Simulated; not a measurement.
# The crystal structure of CsCaF₃

CsCaF₃, cubic, space group Pm3̄m (No. 221); a = 4.495 Å. This is the relaxed structure, by PBEsol.

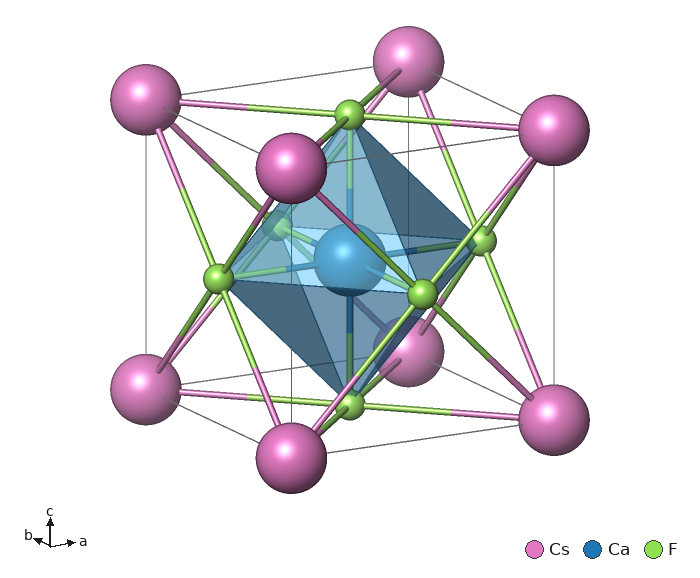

The Ca atoms sit inside the shaded polyhedra. The frame is the conventional cell.

Around each Cs lie twelve F, at the corners of a regular cuboctahedron, 3.18 Å away. Each Ca has six F neighbours, 2.25 Å away, at the corners of a regular octahedron. The CsF₁₂ cuboctahedra share faces and corners with one another. The CaF₆ octahedra share corners with one another. Each F is bound to two Ca and four Cs. Taken together, the bonds run through the whole crystal in three dimensions.

The conventional cell holds 1 formula unit in 90.8 Å³, which makes a density of 4.21 g/cm³.

Measured cost: 2.4 s on 4 threads of Arm Neoverse V2, shared host (cell relaxation, PBEsol, CsCaF3, 5 atoms, k-mesh 6×6×6, cutoff 420 eV).
